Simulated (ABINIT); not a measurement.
## TlBr (Pm-3m): refractive index against wavelength

The refractive index of TlBr (Pm-3m) below the direct gap (1.86 eV on the mesh) is read from one computed spectrum, n = √(Re ε).

Cell: a, b, c = 3.980, 3.980, 3.980 Å (primitive vectors), 2 atoms.

Method: ABINIT 10.8.3, PBE, independent particles, k-mesh 8×8×8, Lorentzian half width 0.04 eV.

Launch of the response step: `optic optic.abi`. The run took 56 s, its band step included, on 4 threads of Intel(R) Xeon(R) Processor @ 2.70GHz, with other jobs on the host.

| wavelength (nm) | photon energy E (eV) | n |
| --- | --- | --- |
| 3000 | 0.413 | 2.5814 |
| 2000 | 0.620 | 2.5931 |
| 1550 | 0.800 | ? |
| 1310 | 0.946 | 2.6231 |
| 1064 | 1.165 | 2.6535 |

In the single-oscillator model n² − 1 = E₀E_d/(E₀² − E²), so 1/(n² − 1) = E₀/E_d − E²/(E₀E_d) is linear in E².

Working, on the rows shown:

| x = E² (eV²) | y = 1/(n² − 1) |
| --- | --- |
| 0.170801 | 0.176565 |
| 0.384302 | 0.174698 |
| 0.895757 | 0.170049 |
| 1.35784 | 0.165534 |

Means: x̄ = 0.70218, ȳ = 0.17171. Σ(x − x̄)(y − ȳ) = -0.007901, Σ(x − x̄)² = 0.8508. Slope = -0.007901 / 0.8508 = -0.009287; intercept = ȳ − slope · x̄ = 0.17823. Turned back into n, the line misses the rows shown by at most 0.00089.

Q: What does the fit predict for the withheld row, and how well does it do?

A: At x = 0.63984 the line gives y = 0.17229, that is 2.6085. The run gave 2.6077, so the interpolation is off by 0.00078, 1.1 % of the range in the table.

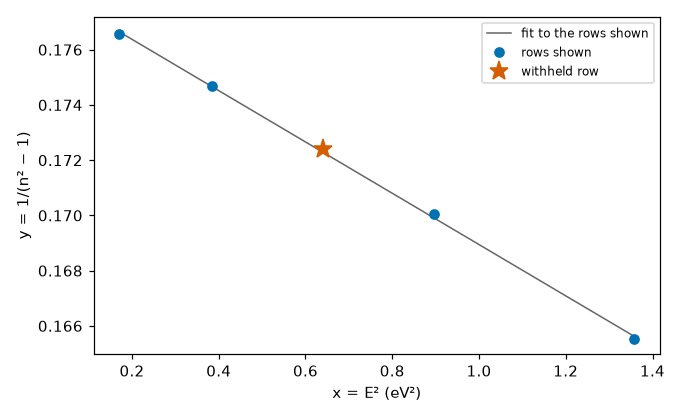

Refitted with all rows, the slope is -0.009294 and the intercept 0.17826. These give E₀ = √(intercept/−slope) = 4.38 eV and E_d = E₀/intercept = 24.6 eV; E₀ is 2.4 times the direct gap. The electronic limit at long wavelengths, without lattice vibrations, is n = √(1 + 1/intercept) = 2.571. Excitons are left out and so are local fields. The values come from a sum over the points of one k-mesh and carry its error, which grows as the direct gap shrinks. Spin-orbit coupling is left out.
